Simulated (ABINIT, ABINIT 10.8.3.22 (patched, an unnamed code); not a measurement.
**A GW run on InP (F-43m) in ABINIT, with inputs changed**

What do changed inputs do to GW on InP (F-43m)?

Method: PBE and many-body steps on it, plane waves, in ABINIT 10.8.3.22 (patched build).

The database entry behind the starting cell differs from later determinations by our own check (0.1 to 0.3 % short, probably kX units), so it need not match the best structure at ambient conditions.

### 1. Set-up

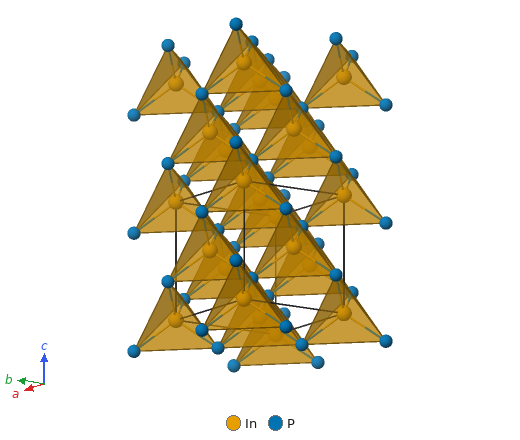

The starting structure, seen from a free direction (indium orange, phosphorus blue). 1×1×2 cells are drawn. This picture shows the conventional cell, with its axes. Some periodic images of atoms are drawn too.

The cell and positions come from the Crystallography Open Database and are kept as given unless a step says otherwise.

### 2. Screening, 4×4×4 mesh, 42 bands, screening to 114.3 eV

This step: ABINIT 10.8.3.22 (patched build); RPA screening on PBE, plane waves, norm-conserving pseudopotentials.

The RPA dielectric matrix is built and inverted for each q.

run.abi reads:

```
acell 3*1.0 Angstrom
rprim 
  -0.000000000000 2.930500000000 2.930500000000
  2.930500000000 -0.000000000000 2.930500000000
  2.930500000000 2.930500000000 -0.000000000000
ntypat 2
znucl 49 15
natom 2
typat 1 2
xred 
  0.000000000000 0.000000000000 0.000000000000
  0.250000000000 0.250000000000 0.250000000000
pp_dirpath "pseudos"
pseudos "In.upf, P.upf"
ecut 31
ngkpt 4 4 4
nshiftk 1
shiftk 0 0 0
kptopt 1
chksymbreak 0
istwfk *1
occopt 1
irdwfk 1
optdriver 3
nband 42
ecuteps 4.2
inclvkb 2
awtr 1
symchi 1
indata_prefix "in"
outdata_prefix "out"
tmpdata_prefix "tmp"
```

Launch:

```
> abinit run.abi > log
```

What it wrote:

```text
.Version 10.8.3.22 of ABINIT. v10.8.2 released Aug 2026.

 Symmetries : space group F-4 3 m (#216); Bravais cF (face-center cubic)
[... echo of the input left out ...]
== DATASET  1 ==================================================================
-   mpi_nproc: 1, omp_nthreads: -1 (-1 if OMP is not activated)

--- !DatasetInfo
iteration_state: {dtset: 1, }
dimensions: {natom: 2, nkpt: 8, mband: 42, nsppol: 1, nspinor: 1, nspden: 1, mpw: 2826, }
cutoff_energies: {ecut:  31.0, pawecutdg:  -1.0, }
electrons: {nelect:   1.80000000E+01, charge:   0.00000000E+00, occopt:   1.00000000E+00, tsmear:   1.00000000E-02, }

 SCREENING: Calculation of the susceptibility and dielectric matrices

 Based on a program developped by R.W. Godby, V. Olevano, G. Onida, and L. Reining.
 Incorporated in ABINIT by V. Olevano, G.-M. Rignanese, and M. Torrent.
.Using double precision arithmetic ; gwpc =  8

[... cell and pseudopotentials left out ...]
--------------------------------------------------------------------------------

 ==== K-mesh for the wavefunctions ====
 Number of points in the irreducible wedge :     8
[... list of points left out ...]
 Together with 24 symmetry operations and time-reversal symmetry
 yields    64 points in the full Brillouin Zone.

 ==== Q-mesh for the screening function ====
 Number of points in the irreducible wedge :     8
[... list of points left out ...]
 Together with 24 symmetry operations and time-reversal symmetry
 yields    64 points in the full Brillouin Zone.

 setmesh: FFT mesh size selected  =    27x   27x   27
          total number of points  =        19683

 vcoul_init : cutoff-mode = AUXILIARY_FUNCTION
 q-points for optical limit:   1
     1)      0.000010    0.000020    0.000030

- screening: taking advantage of time-reversal symmetry
- Maximum band index for partially occupied states nbvw = 9
- Remaining bands to be divided among processors   nbcw = 33
- Number of bands treated by each node ~33

 Number of electrons calculated from density =   18.0000; Expected =   18.0000
 average of density, n =  0.052993
 r_s =    1.6516
 omega_plasma =   22.2058 [eV]

 calculating chi0 at frequencies [eV] :
  1    0.000000E+00    0.000000E+00
  2    0.000000E+00    2.220578E+01

--------------------------------------------------------------------------------
  q-point number  1        q = ( 0.000000, 0.000000, 0.000000) [r.l.u.]
--------------------------------------------------------------------------------
[... chi0 elements left out ...]
 For q-point:  0.000010 0.000020 0.000030
  dielectric constant =  42.9793
  dielectric constant without local fields =  45.5240

  Average fulfillment of the sum rule on Im[epsilon] for q-point    1 :     46.16  [%]
[... wings left out ...]
  q-point number  2        q = ( 0.250000, 0.000000, 0.000000) [r.l.u.]
--------------------------------------------------------------------------------
[... chi0 elements left out ...]
  Average fulfillment of the sum rule on Im[epsilon] for q-point    2 :     67.30  [%]

 [... 6 further q-points ...]
```

Run time: 19 s. Hardware: 1 MPI rank of Arm Neoverse V1, shared host; peak memory 0.18 GiB.

This step gave:

| Property | Result |
| --- | --- |
| ε∞ with local fields, on this mesh, along the program's q direction | 42.98 |
| the same without local fields | 45.52 |
| plasma frequency | 22.21 eV |
| plane waves in the screening matrix | 137 |

Local fields lower ε∞ by 6 %. On a Γ-centred mesh this coarse the value itself is usually too large, while a short band sum pulls it down.

### 3. Base

The self-energy is evaluated for the states that the input lists, and the levels follow from it, in one-shot runs by the linearised quasiparticle equation.

This step: G0W0 on PBE, plane waves, norm-conserving pseudopotentials.

Edit run.abi of step 2 so:

```diff
@@ -23,8 +23,15 @@
 irdwfk 1
-optdriver 3
+optdriver 4
 nband 42
+gwcalctyp 0
+ecutsigx 31
+symsigma 1
+nkptgw 1
+kptgw 
+  0.0000000000 0.0000000000 0.0000000000
+bdgw 
+  7 13
 ecuteps 4.2
-inclvkb 2
-awtr 1
-symchi 1
+irdscr 1
+ppmodel 1
 indata_prefix "in"
```

Launch:

```
> abinit run.abi > log
```

What it wrote:

```text
.Version 10.8.3.22 of ABINIT. v10.8.2 released Aug 2026.

 Symmetries : space group F-4 3 m (#216); Bravais cF (face-center cubic)
[... echo of the input left out ...]
== DATASET  1 ==================================================================
-   mpi_nproc: 1, omp_nthreads: -1 (-1 if OMP is not activated)

--- !DatasetInfo
iteration_state: {dtset: 1, }
dimensions: {natom: 2, nkpt: 8, mband: 42, nsppol: 1, nspinor: 1, nspden: 1, mpw: 2826, }
cutoff_energies: {ecut:  31.0, pawecutdg:  -1.0, }
electrons: {nelect:   1.80000000E+01, charge:   0.00000000E+00, occopt:   1.00000000E+00, tsmear:   1.00000000E-02, }

 SIGMA: Calculation of the GW corrections

 Based on a program developped by R.W. Godby, V. Olevano, G. Onida, and L. Reining.
 Incorporated in ABINIT by V. Olevano, G.-M. Rignanese, and M. Torrent.
.Using double precision arithmetic ; gwpc =  8

[... cell and pseudopotentials left out ...]
--------------------------------------------------------------------------------

 ==== K-mesh for the wavefunctions ====
 Number of points in the irreducible wedge :     8
[... list of points left out ...]
 Together with 24 symmetry operations and time-reversal symmetry
 yields    64 points in the full Brillouin Zone.

 ==== Q-mesh for screening function ====
 Number of points in the irreducible wedge :     8
[... list of points left out ...]
 Together with 24 symmetry operations and time-reversal symmetry
 yields    64 points in the full Brillouin Zone.

 vcoul_init : cutoff-mode = AUXILIARY_FUNCTION
 q-points for optical limit:   1
     1)      0.000010    0.000020    0.000030
 setmesh: FFT mesh size selected  =    40x   40x   40
          total number of points  =        64000

 Number of electrons calculated from density =   18.0000; Expected =   18.0000
 average of density, n =  0.052993
 r_s =    1.6516
 omega_plasma =   22.2058 [eV]

 === KS Band Gaps ===
  >>>> For spin  1
   Minimum direct gap =   0.7094 [eV], located at k-point      :   0.0000  0.0000  0.0000
   Fundamental gap    =   0.7094 [eV], Top of valence bands at :   0.0000  0.0000  0.0000
                                       Bottom of conduction at :   0.0000  0.0000  0.0000
 SIGMA fundamental parameters:
 PLASMON POLE MODEL  1
 number of plane-waves for SigmaX                 2741
 number of plane-waves for SigmaC and W            137
 number of plane-waves for wavefunctions          2741
 number of bands                                    42
 number of independent spin polarizations            1
 number of spinorial components                      1
 number of k-points in IBZ                           8
 number of q-points in IBZ                           8
 number of symmetry operations                      24
 number of k-points in BZ                           64
 number of q-points in BZ                           64
 number of frequencies for dSigma/dE                 9
 frequency step for dSigma/dE [eV]                0.25
 number of omega for Sigma on real axis              0
 max omega for Sigma on real axis  [eV]           0.00
 zcut for avoiding poles [eV]                     0.10

 EPSILON^-1 parameters (SCR file):
 dimension of the eps^-1 matrix on file            137
 dimension of the eps^-1 matrix used               137
 number of plane-waves for wavefunctions          2741
 number of bands                                    42
 number of q-points in IBZ                           8
 number of frequencies                               2
 number of real frequencies                          1
 number of imag frequencies                          1

 matrix elements of self-energy operator (all in [eV])

 Perturbative Calculation

--- !SelfEnergy_ee
iteration_state: {dtset: 1, }
kpoint     : [   0.000,    0.000,    0.000, ]
spin       : 1
KS_gap     :    0.709
QP_gap     :    1.021
Delta_QP_KS:    0.312
data: !SigmaeeData |
     Band     E0 <VxcDFT>   SigX SigC(E0)      Z dSigC/dE  Sig(E)    E-E0       E
        7   4.474 -12.528 -14.199   1.736   0.773  -0.293 -12.478   0.050   4.524
        8   4.474 -12.528 -14.199   1.736   0.773  -0.293 -12.478   0.050   4.524
        9   4.474 -12.528 -14.199   1.736   0.773  -0.293 -12.478   0.050   4.524
       10   5.183 -11.291  -7.493  -3.337   0.787  -0.271 -10.929   0.362   5.545
       11   8.562 -10.216  -6.368  -3.571   0.792  -0.263  -9.996   0.219   8.781
       12   8.562 -10.216  -6.368  -3.571   0.792  -0.263  -9.996   0.219   8.781
       13   8.562 -10.216  -6.368  -3.571   0.792  -0.263  -9.996   0.219   8.781

== END DATASET(S) ==============================================================
================================================================================

 -outvars: echo values of variables after computation  --------
           etotal      0.0000000000E+00
            nband          42
             nkpt           8
          spgroup         216
 [... the other variables as echoed above ...]

 Calculation completed.
```

The job ended after 5.2 s (1 MPI rank; peak memory 0.19 GiB).

Numbers from this step:

* G0W0 gap on the points computed: 1.021 eV
* starting gap on the mesh: 0.7094 eV
* k of the valence top: 0, 0, 0
* k of the conduction bottom: 0, 0, 0
* Z at the valence top: 0.773
* Z at the conduction bottom: 0.787
* least direct G0W0 gap on the computed points: 1.021 eV

The gap on the mesh goes from 0.71 eV to 1.02 eV, a correction of +0.31 eV.

### 4. Smaller part of the screening matrix

Edit run.abi of step 3 so:

```diff
@@ -33,3 +33,3 @@
   7 13
-ecuteps 4.2
+ecuteps 1.1
 irdscr 1
```

Launch:

```
> abinit run.abi > log
```

What it wrote:

```text
.Version 10.8.3.22 of ABINIT. v10.8.2 released Aug 2026.

 Symmetries : space group F-4 3 m (#216); Bravais cF (face-center cubic)
[... echo of the input left out ...]
== DATASET  1 ==================================================================
-   mpi_nproc: 1, omp_nthreads: -1 (-1 if OMP is not activated)

--- !DatasetInfo
iteration_state: {dtset: 1, }
dimensions: {natom: 2, nkpt: 8, mband: 42, nsppol: 1, nspinor: 1, nspden: 1, mpw: 2826, }
cutoff_energies: {ecut:  31.0, pawecutdg:  -1.0, }
electrons: {nelect:   1.80000000E+01, charge:   0.00000000E+00, occopt:   1.00000000E+00, tsmear:   1.00000000E-02, }

 SIGMA: Calculation of the GW corrections

 Based on a program developped by R.W. Godby, V. Olevano, G. Onida, and L. Reining.
 Incorporated in ABINIT by V. Olevano, G.-M. Rignanese, and M. Torrent.
.Using double precision arithmetic ; gwpc =  8

[... cell and pseudopotentials left out ...]
--------------------------------------------------------------------------------

 ==== K-mesh for the wavefunctions ====
 Number of points in the irreducible wedge :     8
[... list of points left out ...]
 Together with 24 symmetry operations and time-reversal symmetry
 yields    64 points in the full Brillouin Zone.

 ==== Q-mesh for screening function ====
 Number of points in the irreducible wedge :     8
[... list of points left out ...]
 Together with 24 symmetry operations and time-reversal symmetry
 yields    64 points in the full Brillouin Zone.

 vcoul_init : cutoff-mode = AUXILIARY_FUNCTION
 q-points for optical limit:   1
     1)      0.000010    0.000020    0.000030
 setmesh: FFT mesh size selected  =    40x   40x   40
          total number of points  =        64000

 Number of electrons calculated from density =   18.0000; Expected =   18.0000
[...]
number of q-points in BZ                           64
 number of frequencies for dSigma/dE                 9
 frequency step for dSigma/dE [eV]                0.25
 number of omega for Sigma on real axis              0
 max omega for Sigma on real axis  [eV]           0.00
 zcut for avoiding poles [eV]                     0.10

 EPSILON^-1 parameters (SCR file):
 dimension of the eps^-1 matrix on file            137
 dimension of the eps^-1 matrix used                15
 number of plane-waves for wavefunctions          2741
 number of bands                                    42
 number of q-points in IBZ                           8
 number of frequencies                               2
 number of real frequencies                          1
 number of imag frequencies                          1

 matrix elements of self-energy operator (all in [eV])

 Perturbative Calculation

--- !SelfEnergy_ee
iteration_state: {dtset: 1, }
kpoint     : [   0.000,    0.000,    0.000, ]
spin       : 1
KS_gap     :    0.709
QP_gap     :    0.854
Delta_QP_KS:    0.145
data: !SigmaeeData |
     Band     E0 <VxcDFT>   SigX SigC(E0)      Z dSigC/dE  Sig(E)    E-E0       E
        7   4.474 -12.528 -14.199   2.046   0.793  -0.261 -12.231   0.298   4.771
        8   4.474 -12.528 -14.199   2.046   0.793  -0.261 -12.231   0.298   4.771
        9   4.474 -12.528 -14.199   2.046   0.793  -0.261 -12.231   0.298   4.771
       10   5.183 -11.291  -7.493  -3.247   0.804  -0.243 -10.848   0.443   5.626
       11   8.562 -10.216  -6.368  -3.468   0.802  -0.248  -9.911   0.305   8.867
       12   8.562 -10.216  -6.368  -3.468   0.802  -0.248  -9.911   0.305   8.867
       13   8.562 -10.216  -6.368  -3.468   0.802  -0.248  -9.911   0.305   8.867

== END DATASET(S) ==============================================================
================================================================================

 -outvars: echo values of variables after computation  --------
           etotal      0.0000000000E+00
            nband          42
             nkpt           8
          spgroup         216
 [... the other variables as echoed above ...]

 Calculation completed.
```

It took 3.1 s on 1 MPI rank; peak memory 0.17 GiB.

This step gave:

```
G0W0 gap on the points computed              : 0.8550 eV
starting gap on the mesh                     : 0.7094 eV
k of the valence top                         : 0, 0, 0
k of the conduction bottom                   : 0, 0, 0
Z at the valence top                         : 0.793
Z at the conduction bottom                   : 0.804
least direct G0W0 gap on the computed points : 0.8550 eV
```

### 5. Another k mesh than the file's

Edit run.abi of step 4 so:

```diff
@@ -15,3 +15,3 @@
 ecut 31
-ngkpt 4 4 4
+ngkpt 5 5 5
 nshiftk 1
@@ -33,3 +33,3 @@
   7 13
-ecuteps 1.1
+ecuteps 4.2
 irdscr 1
```

Launch:

```
> abinit run.abi > log
```

What it wrote:

```text
.Version 10.8.3.22 of ABINIT. v10.8.2 released Aug 2026.

 Symmetries : space group F-4 3 m (#216); Bravais cF (face-center cubic)
================================================================================
 Values of the parameters that define the memory need of the present run
     intxc =       0    ionmov =       0      iscf =       7    lmnmax =       6
     lnmax =       6     mgfft =      40  mpssoang =       3    mqgrid =    3001
     natom =       2  nloc_mem =       1    nspden =       1   nspinor =       1
    nsppol =       1      nsym =      24    n1xccc =    2501    ntypat =       2
    occopt =       1   xclevel =       2
-    mband =          42        mffmem =           1         mkmem =          10
       mpw =        2818          nfft =       64000          nkpt =          10
================================================================================
  Rough estimation (10% accuracy) of disk space for files :
================================================================================

--------------------------------------------------------------------------------
------------- Echo of variables that govern the present computation ------------
--------------------------------------------------------------------------------
 -outvars: echo values of preprocessed input variables --------
            acell      1.8897261259E+00  1.8897261259E+00  1.8897261259E+00 Bohr

             bdgw           7      13
      chksymbreak           0
             ecut      3.10000000E+01 Hartree
          ecuteps      4.20000000E+00 Hartree
         ecutsigx      3.10000000E+01 Hartree
          ecutwfn      3.10000000E+01 Hartree
-          fftalg         112
           irdscr           1
           irdwfk           1

              ixc     -101130
[...]
SIGMA: Calculation of the GW corrections

 Based on a program developped by R.W. Godby, V. Olevano, G. Onida, and L. Reining.
 Incorporated in ABINIT by V. Olevano, G.-M. Rignanese, and M. Torrent.
.Using double precision arithmetic ; gwpc =  8

 Real(R)+Recip(G) space primitive vectors, cartesian coordinates (Bohr,Bohr^-1):
 R(1)=  0.0000000  5.5378424  5.5378424  G(1)= -0.0902879  0.0902879  0.0902879
 R(2)=  5.5378424  0.0000000  5.5378424  G(2)=  0.0902879 -0.0902879  0.0902879
 R(3)=  5.5378424  5.5378424  0.0000000  G(3)=  0.0902879  0.0902879 -0.0902879
 Unit cell volume ucvol=  3.3966576E+02 bohr^3
 Angles (23,13,12)=  6.00000000E+01  6.00000000E+01  6.00000000E+01 degrees

--- Pseudopotential description ------------------------------------------------
- In Generated using ONCVPSP code by D. R. Hamann
- 49.00000  13.00000  171031                  znucl, zion, pspdat
12 -101130 2 -1 1964                          pspcod,pspxc,lmax,lloc,mmax
     nproj     2     2     2
  pspatm : epsatm=   25.32675051
         --- l  ekb(1:nproj) -->
[...]
pspatm: atomic psp has been read  and splines computed

- P Generated using ONCVPSP code by D. R. Hamann
- 15.00000   5.00000  171031                  znucl, zion, pspdat
12 -101130 2 -1 1298                          pspcod,pspxc,lmax,lloc,mmax
     nproj     2     2     2
  pspatm : epsatm=    8.05910421
         --- l  ekb(1:nproj) -->
[...]
1    3.369366    0.884600
             2   -3.154982   -0.827415
 pspatm: atomic psp has been read  and splines computed

   6.00945385E+02                                ecore*ucvol(ha*bohr**3)
--------------------------------------------------------------------------------

--- !ERROR
message: |
    Cannot continue, basic dimensions/parameters reported in the header do not agree with input file.
    Check consistency between the content of the WFK external file and the input file.

--- from the log ---
Cannot continue, basic dimensions/parameters reported in the header do not agree with input file.
    Check consistency between the content of the WFK external file and the input file.
```

It took 1.6 s on 1 MPI rank; peak memory 0.05 GiB.

The run stopped with an error after 1.6 s.

The program's words: Cannot continue, basic dimensions/parameters reported in the header do not agree with input file. Check consistency between the content of the WFK external file and the input file.

The fault put into this input: another k mesh than the file's.

### 6. The runs together

Times are wall times on 1 MPI rank of Arm Neoverse V1, shared host, good to a factor of about two. A run's time includes the screening step that it read.

```csv
run,mesh,bands,screening cutoff (eV),DFT gap (eV),gap on the mesh (eV),direct (eV),ε∞ used,time
base,4×4×4,42,114.3,0.709,1.021,1.021,42.98,24 s
smaller part of the screening matrix,4×4×4,42,29.9,0.709,0.855,0.855,42.98,22 s
```

### 7. Results

```yaml
base: 1.021 eV
smaller_part_of_the_screening_matrix: 0.855 eV
known_limits: not at the basis limit; exchange with frozen shells missing; mesh may overstate the screening; no spin-orbit coupling; coarse k mesh
```

What this shows: Smaller part of the screening matrix: −0.166 eV against base (keys changed: ecuteps). Bands and cutoff are finite, so the gap is not at the basis limit. The miss can reach some tenths of an eV and take either sign; the mesh is an error of its own. In the G0W0 runs levels were corrected at 1 k point alone, so a gap called «on the mesh» is the least over those, and an edge elsewhere would be missed. The 4×4×4 mesh is coarse for this cell, which bears on the long-range parts of exchange and screening. The norm-conserving file of at least one element keeps a d shell over frozen s and p shells of the same row. Exchange with those shells is missing from the self-energy, an error of 0.3 to 0.9 eV in cases checked, whose sign depends on which edge lies on those atoms. For the PBE start: The RPA ε∞ on this mesh reaches over 25; with a narrow direct gap a coarse mesh can overstate it, and the correction is then too small. The many-body steps are scalar-relativistic: spin-orbit coupling is not in them.

[Paths, hosts, dates, memory and timing lines, banners, echoed tables and standing remarks are left out of the program output.]

[Logs are printed without paths, hosts, clocks, repeated set-up lines and the standing remarks that a program may print on its own settings, such as how far it seeks lower states.]

[Runs of the session that timed out or met a known fault of the program may be left out.]

[Hosts, paths, dates, database ids (printed as entryN), source tags and the programs' standing remarks are cut or masked in the printed files.]

[G0W0 gaps are taken among the corrected bands and points alone; a level outside them can change the order at an edge.]

[Where the unnamed code stands beside ABINIT at settings called matched, ABINIT's density can come from a denser mesh and the files from another edition; pairs whose starting gaps differed by over 0.03 eV were left out, so agreement reads better than it is.]
